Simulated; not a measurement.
Geometry relaxation of FeCo₃ (part 1 of 3)

System: FeCo₃ (P-6m2, 4 atoms in the cell).
Method: DFT PBE, scalar-relativistic, plane waves, PAW, spin-polarised.

The structure was made by a generator, so it may or may not be a known phase. Figures and captions count atoms from 1; the log counts them from 0 in places.

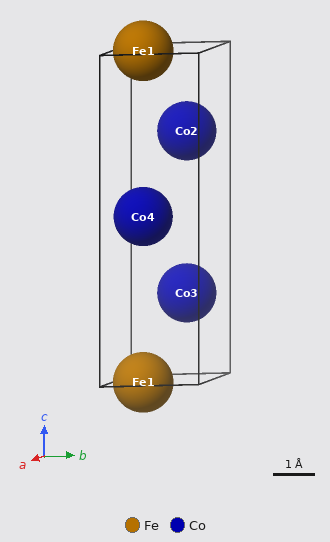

**Figure 1.** The structure as given in the input (spheres-only view of the cell of the calculation, seen slightly off an axis; atoms are numbered from 1 in the order of the input).

Input file
```yaml
crystal:
  lattice:
    - [2.4963875404, 0.0, 0.0]
    - [-1.2481937702, 2.1619350277, 0.0]
    - [0.0, 0.0, 8.2173662529]
  atoms:
    - { symbol: Fe, position: [0.6666666667, 0.3333333333, 0.0], spin: 2.67 }
    - { symbol: Co, position: [0.3333333333, 0.6666666667, 0.7444038054], spin: 1.86 }
    - { symbol: Co, position: [0.3333333333, 0.6666666667, 0.2555961946], spin: 1.86 }
    - { symbol: Co, position: [0.6666666667, 0.3333333333, 0.5], spin: 1.84 }
basis:
  ecutwfc: 420
kpoints:
  mp_grid: { grid: [24, 24, 6] }
hamiltonian:
  xc: pbe
scf:
  occupations: { method: gaussian, width: 0.2 }
output:
  forces: true
  stress: true
  eigenvalues: true
  populations: true
magnetization:
  spin_polarized: true
relax:
  adjacent_minimum: "off"
  f_tol: 0.001
  max_steps: 60
  cell: { stress_tol: 0.01 }
```

Hardware: 4 threads of Intel Xeon (Granite Rapids), 128 GiB of memory available, shared host.

Launched with:
```bash
dft run input.yaml --threads 4 --pin off --max-ram 8192MiB --backend cpu --events-out ev --progress --plain --runs-dir out
```

The program's output
```
Engine: dft, x86_64-unknown-linux-gnu
Pseudopotentials: kind: paw
Pseudopotential: Fe, paw, valence charge 16, recommended cutoff 420 eV (normal), Fe.paw
Pseudopotential: Co, paw, valence charge 17, recommended cutoff 420 eV (normal), Co.paw
Functional definition: PBE
  parameter kappa = 0.804
  parameter beta = 0.06672455060314922
  exchange = pbe_x(kappa = kappa, mu = beta*pi^2/3)
  correlation = pbe_c(beta = beta)
Crystal: 4 atoms, lattice volume = 44.349 Å³
Basis set: ecut = 420 eV, 849 PW (Γ), exchange–correlation on 36×36×120 points (8 copies of the dense FFT grid, shifted against one another)
Bands: 46, of which v1, the nominal top of the filled ones, is band 34 counted from 1 (33 counted from 0)
Symmetry: 12 space group operations
Space group: P-6m2 (ITA 187), of the structure as read, at distance tolerance 3.5e-5 Å
Magnetic group: BNS 187.209 (UNI 1439), of the structure as read, at distance tolerance 3.5e-5 Å
k-points: 244 of 3456 (time reversal used)
Non-local potential: Fe, projectors of the file, l = 0: 3, l = 1: 2, l = 2: 3, l = 3: 1
Non-local potential: Co, projectors of the file, l = 0: 3, l = 1: 2, l = 2: 3, l = 3: 1
PAW form: soft (Blöchl's): semilocal exchange-correlation on the pseudo side does not see the compensation charge
PAW one-centre angular grid: Fe, 590 points (default); XC on 64 Gauss nodes
PAW one-centre angular grid: Co, 590 points (default); XC on 64 Gauss nodes
Initial density: superposition of atomic densities (chi_scale 0.1, normalization cell)
Starting moments: Σ|m| = 8.23 μB on 4 of 4 sites
Initial wavefunctions: pseudopotential atomic-orbital guess
Functional: x = pbe(κ = 0.804, μ = 0.2195149727645171), c = pbe(β = 0.06672455060314922)
SCF iter   1: F=—  HF=-19857.785113 eV  |F-HF|=—  |Δ(HF+E_count)|=         —  Δρ=9.06e-2 (↑4.54e-2 ↓9.06e-2)  dr2=4.71e0  dr2_m=3.01e-1  M=7.504 μB ∫|m|=7.774 μB  β_m=0.30  ethr=3.10e-3  ⟨swp⟩=5.2  Hψ=70204  notcnv=0  defer=375
Mixer restart at iter 1: flushing history
preconditioner: auto → Kerker (q_TF=auto, 2.923 Å⁻¹)  [metal: Δε(μ)=0.003 eV  Ē_g=8.952 eV  σ=0.200 eV  W_gap=0.01  n_scr=12 (ndim 8)  ℏωp=33.0 eV  f_vac=0.000  D(μ)=4.54/eV (n_scr^D=64)]
spin=Collinear: Kerker preconditioning applied to the charge; magnetization (m = ρ↑ − ρ↓) channel mixes plain (no charge-response kernel on spin).
SCF iter   2: F=—  HF=-19856.318974 eV  |F-HF|=—  |Δ(HF+E_count)|=    1.47e0  Δρ=3.83e-2 (↑1.60e-2 ↓3.83e-2)  dr2=3.60e-1  dr2_m=2.44e-1  M=7.577 μB ∫|m|=7.912 μB  β_m=0.36  ethr=3.10e-3  ⟨swp⟩=2.2  Hψ=36485  notcnv=0  defer=2056
SCF iter   3: F=—  HF=-19857.401191 eV  |F-HF|=—  |Δ(HF+E_count)|=    1.08e0  Δρ=2.01e-2 (↑2.01e-2 ↓1.16e-2)  dr2=3.17e-2  dr2_m=8.84e-2  M=7.520 μB ∫|m|=7.944 μB  β_m=0.59  ethr=5.38e-4  ⟨swp⟩=1.7  Hψ=26243  notcnv=0  defer=2055
SCF iter   4: F=—  HF=-19858.531254 eV  |F-HF|=—  |Δ(HF+E_count)|=         —  Δρ=1.45e-2 (↑1.36e-2 ↓1.45e-2)  dr2=2.06e-1  dr2_m=8.47e-3  M=7.349 μB ∫|m|=7.864 μB  β_m=0.59  ethr=4.73e-5  ⟨swp⟩=2.0  Hψ=43080  notcnv=0  defer=2050
Mixer restart at iter 4: flushing history
SCF iter   5: F=—  HF=-19858.748541 eV  |F-HF|=—  |Δ(HF+E_count)|=   2.17e-1  Δρ=6.20e-3 (↑6.20e-3 ↓3.42e-3)  dr2=1.50e-2  dr2_m=4.11e-3  M=7.299 μB ∫|m|=7.845 μB  β_m=0.60  ethr=4.73e-5  ⟨swp⟩=2.0  Hψ=44083  notcnv=0  defer=2041
SCF iter   6: F=—  HF=-19858.775557 eV  |F-HF|=—  |Δ(HF+E_count)|=   2.70e-2  Δρ=7.09e-3 (↑4.31e-3 ↓7.09e-3)  dr2=5.10e-2  dr2_m=1.54e-3  M=7.267 μB ∫|m|=7.827 μB  β_m=0.69  ethr=2.25e-5  ⟨swp⟩=2.0  Hψ=41480  notcnv=0  defer=2052
SCF iter   7: F=—  HF=-19858.783958 eV  |F-HF|=—  |Δ(HF+E_count)|=   8.40e-3  Δρ=2.26e-3 (↑1.81e-3 ↓2.26e-3)  dr2=3.45e-3  dr2_m=1.06e-4  M=7.235 μB ∫|m|=7.816 μB  β_m=0.70  ethr=2.25e-5  ⟨swp⟩=2.0  Hψ=40396  notcnv=0  defer=2077
SCF iter   8: F=—  HF=-19858.787329 eV  |F-HF|=—  |Δ(HF+E_count)|=   3.37e-3  Δρ=2.29e-3 (↑2.26e-3 ↓2.29e-3)  dr2=2.82e-3  dr2_m=6.83e-4  M=7.228 μB ∫|m|=7.808 μB  β_m=0.79  ethr=5.15e-6  ⟨swp⟩=2.0  Hψ=33453  notcnv=0  defer=2075
SCF iter   9: F=—  HF=-19858.787310 eV  |F-HF|=—  |Δ(HF+E_count)|=   1.91e-5  Δρ=8.47e-4 (↑8.03e-4 ↓8.47e-4)  dr2=9.12e-4  dr2_m=1.56e-5  M=7.242 μB ∫|m|=7.818 μB  β_m=0.86  ethr=4.21e-6  ⟨swp⟩=2.0  Hψ=39027  notcnv=0  defer=2073
SCF iter  10: F=—  HF=-19858.787626 eV  |F-HF|=—  |Δ(HF+E_count)|=   3.16e-4  Δρ=3.58e-4 (↑3.57e-4 ↓3.58e-4)  dr2=1.69e-4  dr2_m=3.44e-6  M=7.236 μB ∫|m|=7.815 μB  β_m=0.74  ethr=1.36e-6  ⟨swp⟩=2.0  Hψ=30515  notcnv=0  defer=2074
SCF iter  11: F=—  HF=-19858.787629 eV  |F-HF|=—  |Δ(HF+E_count)|=   3.06e-6  Δρ=3.69e-4 (↑3.69e-4 ↓2.83e-4)  dr2=1.15e-4  dr2_m=2.68e-6  M=7.232 μB ∫|m|=7.812 μB  β_m=0.59  ethr=2.52e-7  ⟨swp⟩=2.0  Hψ=36595  notcnv=0  defer=2075
SCF iter  12: F=—  HF=-19858.787622 eV  |F-HF|=—  |Δ(HF+E_count)|=   7.00e-6  Δρ=1.64e-4 (↑1.64e-4 ↓9.74e-5)  dr2=1.58e-5  dr2_m=5.38e-7  M=7.233 μB ∫|m|=7.813 μB  β_m=0.80  ethr=1.71e-7  ⟨swp⟩=2.0  Hψ=27464  notcnv=0  defer=2075
SCF iter  13: F=—  HF=-19858.787623 eV  |F-HF|=—  |Δ(HF+E_count)|=   8.57e-7  Δρ=3.59e-5 (↑1.87e-5 ↓3.59e-5)  dr2=8.44e-7  dr2_m=1.34e-7  M=7.233 μB ∫|m|=7.813 μB  β_m=0.89  ethr=2.35e-8  ⟨swp⟩=2.0  Hψ=30346  notcnv=0  defer=2075
SCF iter  14: F=—  HF=-19863.571240 eV  |F-HF|=—  |Δ(HF+E_count)|=         —  Δρ=3.56e-1 (↑3.56e-1 ↓3.45e-1)  dr2=4.99e-2  dr2_m=4.98e1  M=-0.367 μB ∫|m|=4.744 μB  β_m=1.00  ethr=1.26e-9  ⟨swp⟩=2.1  Hψ=35498  notcnv=0  defer=2075
Mixer restart at iter 14: flushing history
SCF iter  15: F=—  HF=-19858.618096 eV  |F-HF|=—  |Δ(HF+E_count)|=    4.95e0  Δρ=7.24e-2 (↑4.15e-2 ↓7.24e-2)  dr2=2.90e-1  dr2_m=1.31e0  M=-1.147 μB ∫|m|=5.775 μB  β_m=0.89  ethr=7.46e-5  ⟨swp⟩=3.2  Hψ=48766  notcnv=0  defer=2155
SCF iter  16: F=—  HF=-19858.653151 eV  |F-HF|=—  |Δ(HF+E_count)|=   3.51e-2  Δρ=4.95e-2 (↑4.95e-2 ↓1.31e-2)  dr2=4.46e-1  dr2_m=3.23e-1  M=-1.592 μB ∫|m|=6.032 μB  β_m=0.95  ethr=7.46e-5  ⟨swp⟩=2.1  Hψ=47086  notcnv=0  defer=2002
SCF iter  17: F=—  HF=-19858.911167 eV  |F-HF|=—  |Δ(HF+E_count)|=   2.58e-1  Δρ=6.90e-2 (↑1.92e-2 ↓6.90e-2)  dr2=1.11e0  dr2_m=5.45e-1  M=-2.290 μB ∫|m|=6.472 μB  β_m=0.50  ethr=7.46e-5  ⟨swp⟩=3.9  Hψ=54860  notcnv=0  defer=1993
SCF iter  18: F=—  HF=-19858.562860 eV  |F-HF|=—  |Δ(HF+E_count)|=   3.48e-1  Δρ=1.86e-2 (↑1.86e-2 ↓1.63e-2)  dr2=7.32e-2  dr2_m=1.08e-1  M=-2.488 μB ∫|m|=6.509 μB  β_m=0.88  ethr=7.46e-5  ⟨swp⟩=2.0  Hψ=46779  notcnv=0  defer=1953
SCF iter  19: F=—  HF=-19858.620127 eV  |F-HF|=—  |Δ(HF+E_count)|=   5.73e-2  Δρ=2.70e-2 (↑2.70e-2 ↓1.48e-2)  dr2=1.47e-1  dr2_m=1.26e-1  M=-3.020 μB ∫|m|=6.371 μB  β_m=0.79  ethr=7.46e-5  ⟨swp⟩=2.0  Hψ=42052  notcnv=0  defer=1953
SCF iter  20: F=—  HF=-19858.557935 eV  |F-HF|=—  |Δ(HF+E_count)|=   6.22e-2  Δρ=7.52e-3 (↑7.52e-3 ↓2.33e-3)  dr2=9.87e-3  dr2_m=8.51e-3  M=-3.025 μB ∫|m|=6.373 μB  β_m=0.90  ethr=7.46e-5  ⟨swp⟩=2.0  Hψ=45364  notcnv=0  defer=1891
SCF iter  21: F=—  HF=-19858.564254 eV  |F-HF|=—  |Δ(HF+E_count)|=         —  Δρ=7.41e-3 (↑7.41e-3 ↓2.12e-3)  dr2=3.04e-2  dr2_m=3.59e-3  M=-3.012 μB ∫|m|=6.361 μB  ethr=1.47e-5  ⟨swp⟩=2.2  Hψ=31820  notcnv=0  defer=1883
Mixer restart at iter 21: flushing history
SCF iter  22: F=—  HF=-19858.787623 eV  |F-HF|=—  |Δ(HF+E_count)|=         —  Δρ=1.93e-5 (↑9.72e-6 ↓1.93e-5)  dr2=4.88e-7  dr2_m=1.35e-8  M=7.233 μB ∫|m|=7.813 μB  β_m=0.90  ethr=1.26e-9  ⟨swp⟩=3.6  Hψ=60061  notcnv=0  defer=1283
SCF iter  23: F=—  HF=-19858.787623 eV  |F-HF|=—  |Δ(HF+E_count)|=  6.62e-10  Δρ=2.92e-5 (↑2.92e-5 ↓2.21e-5)  dr2=7.47e-7  dr2_m=3.67e-8  M=7.234 μB ∫|m|=7.814 μB  β_m=0.63  ethr=7.28e-10  ⟨swp⟩=2.0  Hψ=36488  notcnv=0  defer=1277
SCF iter  24: F=—  HF=-19858.787623 eV  |F-HF|=—  |Δ(HF+E_count)|=   2.48e-8  Δρ=6.31e-6 (↑3.78e-6 ↓6.31e-6)  dr2=4.05e-8  dr2_m=3.13e-9  M=7.233 μB ∫|m|=7.813 μB  β_m=0.70  ethr=7.28e-10  ⟨swp⟩=2.0  Hψ=32225  notcnv=0  defer=1277
SCF iter  25: F=—  HF=-19858.787623 eV  |F-HF|=—  |Δ(HF+E_count)|=   5.65e-9  Δρ=4.60e-6 (↑1.84e-6 ↓4.60e-6)  dr2=2.00e-8  dr2_m=1.54e-9  M=7.233 μB ∫|m|=7.813 μB  β_m=0.85  ethr=6.05e-11  ⟨swp⟩=1.0  Hψ=22448  notcnv=0  defer=1278
SCF iter  26: F=-19858.787623 eV  HF=-19858.787623 eV  |F-HF|=7.48e-8  |Δ(HF+E_count)|=   3.45e-9  Δρ=8.67e-6 (↑3.67e-6 ↓8.67e-6)  dr2=7.73e-8  dr2_m=3.32e-9  M=7.233 μB ∫|m|=7.813 μB  ethr=2.99e-11  ⟨swp⟩=6.5  Hψ=89152  notcnv=0
SCF 1 converged in 26 iterations: F = -19858.787623 eV  dr2 = 7.73e-8
  greatest PAW one-centre occupation: 1.002 electrons in one spin orbital (limit 2), on the Fe atom at site 0 (counted from 0), in its partial waves of l = 1
relax step   1: F+E_penalty+E_count = -19858.78762286 eV  Δ(F+E_penalty+E_count) = +0.000e0 eV  max|allowed force component| = 4.977e-3 eV/Å  Δτ_max = 0.0000 Å  P = +0.167 GPa  Ω = 44.349 Å³  (26 SCF iters, dr2 threshold 1.00e-7 eV, accepted)
Crystal: 4 atoms, lattice volume = 44.370 Å³
Initial density: handed on by an earlier stage of this run
Starting moments: Σ|m| = 8.23 μB on 4 of 4 sites; this step starts from the density that it was given
Initial wavefunctions: those handed on with the density
iter 1 solved again at ethr=1.17e-8 eV; its pass at ethr=3.10e-3 eV (dr2=7.84e-6 eV) is discarded
SCF iter   1: F=—  HF=-19858.787632 eV  |F-HF|=—  |Δ(HF+E_count)|=         —  Δρ=1.73e-4 (↑1.73e-4 ↓8.09e-5)  dr2=9.31e-6  dr2_m=4.05e-6  M=7.236 μB ∫|m|=7.816 μB  β_m=0.65  ethr=1.17e-8  ⟨swp⟩=2.0  Hψ=87494  notcnv=0
preconditioner: auto → none  [metal: Δε(μ)=0.002 eV  Ē_g=9.263 eV  σ=0.200 eV  W_gap=0.01  n_scr=4 (ndim 8)  ℏωp=33.0 eV  f_vac=0.000  D(μ)=4.27/eV (n_scr^D=52)]
SCF iter   2: F=—  HF=-19858.787632 eV  |F-HF|=—  |Δ(HF+E_count)|=   5.21e-7  Δρ=1.33e-4 (↑1.33e-4 ↓1.18e-4)  dr2=1.37e-5  dr2_m=2.10e-7  M=7.235 μB ∫|m|=7.815 μB  β_m=0.30  ethr=1.17e-8  ⟨swp⟩=2.0  Hψ=39260  notcnv=0
SCF iter   3: F=—  HF=-19858.787629 eV  |F-HF|=—  |Δ(HF+E_count)|=   2.94e-6  Δρ=4.36e-5 (↑2.98e-5 ↓4.36e-5)  dr2=2.08e-7  dr2_m=5.02e-7  M=7.236 μB ∫|m|=7.816 μB  β_m=0.50  ethr=1.17e-8  ⟨swp⟩=2.8  Hψ=39705  notcnv=0
SCF iter   4: F=—  HF=-19858.787630 eV  |F-HF|=—  |Δ(HF+E_count)|=   1.44e-6  Δρ=3.29e-5 (↑2.31e-5 ↓3.29e-5)  dr2=4.43e-6  dr2_m=1.77e-7  M=7.236 μB ∫|m|=7.816 μB  β_m=0.50  ethr=3.11e-10  ⟨swp⟩=2.0  Hψ=38010  notcnv=0
SCF iter   5: F=—  HF=-19858.787631 eV  |F-HF|=—  |Δ(HF+E_count)|=   1.73e-7  Δρ=1.68e-5 (↑5.08e-6 ↓1.68e-5)  dr2=1.07e-7  dr2_m=3.22e-8  M=7.236 μB ∫|m|=7.816 μB  β_m=0.71  ethr=3.11e-10  ⟨swp⟩=2.0  Hψ=30841  notcnv=0
SCF iter   6: F=—  HF=-19858.787631 eV  |F-HF|=—  |Δ(HF+E_count)|=   3.77e-7  Δρ=2.39e-5 (↑2.39e-5 ↓4.38e-6)  dr2=1.72e-7  dr2_m=5.92e-8  M=7.236 μB ∫|m|=7.816 μB  β_m=0.53  ethr=1.60e-10  ⟨swp⟩=2.0  Hψ=39087  notcnv=0
SCF iter   7: F=-19858.787631 eV  HF=-19858.787631 eV  |F-HF|=2.09e-7  |Δ(HF+E_count)|=   4.27e-8  Δρ=9.66e-6 (↑6.55e-6 ↓9.66e-6)  dr2=2.17e-7  dr2_m=2.51e-9  M=7.236 μB ∫|m|=7.817 μB  ethr=1.60e-10  ⟨swp⟩=2.0  Hψ=67443  notcnv=0
SCF 2 converged in 7 iterations: F = -19858.787631 eV  dr2 = 2.17e-7
relax step   2: F+E_penalty+E_count = -19858.78763069 eV  Δ(F+E_penalty+E_count) = -7.836e-6 eV  max|allowed force component| = 2.683e-3 eV/Å  Δτ_max = 0.0001 Å  P = +0.080 GPa  Ω = 44.370 Å³  energy of the carried Pulay correction = -2.016e-5 eV  (7 SCF iters, dr2 threshold 2.50e-7 eV, accepted)
Crystal: 4 atoms, lattice volume = 44.389 Å³
iter 1 solved again at ethr=1.12e-8 eV; its pass at ethr=3.10e-3 eV (dr2=7.50e-6 eV) is discarded
SCF iter   1: F=—  HF=-19858.787624 eV  |F-HF|=—  |Δ(HF+E_count)|=         —  Δρ=1.67e-4 (↑1.67e-4 ↓7.99e-5)  dr2=9.14e-6  dr2_m=3.61e-6  M=7.239 μB ∫|m|=7.819 μB  β_m=0.65  ethr=1.12e-8  ⟨swp⟩=2.0  Hψ=87493  notcnv=0
preconditioner: auto → none  [metal: Δε(μ)=0.001 eV  Ē_g=9.262 eV  σ=0.200 eV  W_gap=0.00  n_scr=4 (ndim 8)  ℏωp=33.0 eV  f_vac=0.000  D(μ)=4.28/eV (n_scr^D=52)]
SCF iter   2: F=—  HF=-19858.787624 eV  |F-HF|=—  |Δ(HF+E_count)|=   3.27e-7  Δρ=1.26e-4 (↑1.26e-4 ↓1.21e-4)  dr2=1.30e-5  dr2_m=2.67e-7  M=7.238 μB ∫|m|=7.819 μB  β_m=0.34  ethr=1.12e-8  ⟨swp⟩=2.0  Hψ=39259  notcnv=0
SCF iter   3: F=—  HF=-19858.787621 eV  |F-HF|=—  |Δ(HF+E_count)|=   2.57e-6  Δρ=4.47e-5 (↑3.04e-5 ↓4.47e-5)  dr2=2.96e-7  dr2_m=5.19e-7  M=7.238 μB ∫|m|=7.819 μB  β_m=0.53  ethr=1.12e-8  ⟨swp⟩=2.4  Hψ=37500  notcnv=0
SCF iter   4: F=—  HF=-19858.787623 eV  |F-HF|=—  |Δ(HF+E_count)|=   1.58e-6  Δρ=3.74e-5 (↑2.29e-5 ↓3.74e-5)  dr2=5.86e-6  dr2_m=2.00e-7  M=7.239 μB ∫|m|=7.819 μB  β_m=0.53  ethr=4.42e-10  ⟨swp⟩=2.1  Hψ=37609  notcnv=0
SCF iter   5: F=—  HF=-19858.787623 eV  |F-HF|=—  |Δ(HF+E_count)|=   5.57e-8  Δρ=1.77e-5 (↑4.81e-6 ↓1.77e-5)  dr2=1.30e-7  dr2_m=3.27e-8  M=7.239 μB ∫|m|=7.819 μB  β_m=0.70  ethr=4.42e-10  ⟨swp⟩=2.0  Hψ=30779  notcnv=0
SCF iter   6: F=—  HF=-19858.787623 eV  |F-HF|=—  |Δ(HF+E_count)|=   3.36e-7  Δρ=2.27e-5 (↑2.27e-5 ↓5.12e-6)  dr2=1.83e-7  dr2_m=4.94e-8  M=7.239 μB ∫|m|=7.820 μB  β_m=0.51  ethr=1.94e-10  ⟨swp⟩=2.0  Hψ=38979  notcnv=0
SCF iter   7: F=—  HF=-19858.787623 eV  |F-HF|=—  |Δ(HF+E_count)|=   3.86e-8  Δρ=3.15e-6 (↑3.15e-6 ↓2.89e-6)  dr2=1.38e-9  dr2_m=3.04e-9  M=7.239 μB ∫|m|=7.820 μB  β_m=0.66  ethr=1.94e-10  ⟨swp⟩=2.0  Hψ=36935  notcnv=0
SCF iter   8: F=—  HF=-19858.787623 eV  |F-HF|=—  |Δ(HF+E_count)|=   3.36e-9  Δρ=2.42e-6 (↑2.42e-6 ↓1.99e-6)  dr2=4.98e-9  dr2_m=3.54e-10  M=7.239 μB ∫|m|=7.820 μB  β_m=0.61  ethr=2.06e-12  ⟨swp⟩=2.0  Hψ=39228  notcnv=0
SCF iter   9: F=-19858.787623 eV  HF=-19858.787623 eV  |F-HF|=6.25e-8  |Δ(HF+E_count)|=   2.28e-9  Δρ=6.39e-6 (↑3.55e-6 ↓6.39e-6)  dr2=6.51e-8  dr2_m=1.36e-9  M=7.239 μB ∫|m|=7.820 μB  ethr=2.06e-12  ⟨swp⟩=1.0  Hψ=63609  notcnv=0
SCF 3 converged in 9 iterations: F = -19858.787623 eV  dr2 = 6.51e-8
relax step   3: F+E_penalty+E_count = -19858.78762284 eV  Δ(F+E_penalty+E_count) = +7.854e-6 eV  max|allowed force component| = 3.856e-4 eV/Å  Δτ_max = 0.0001 Å  P = -0.004 GPa  Ω = 44.389 Å³  energy of the carried Pulay correction = -3.988e-5 eV  (9 SCF iters, dr2 threshold 7.22e-8 eV, accepted)
Initial wavefunctions: pseudopotential atomic-orbital guess (no wavefunctions were taken with the density)
iter 1 solved again at ethr=4.07e-9 eV; its pass at ethr=3.10e-3 eV (dr2=2.73e-6 eV) is discarded
```

Cost: the PBE cell relaxation behind this (4 atoms in its input) took 1.7 min (wall time) on 4 threads of Intel Xeon 6975P-C (Granite Rapids). The machine was shared with other jobs. The program was a development build.
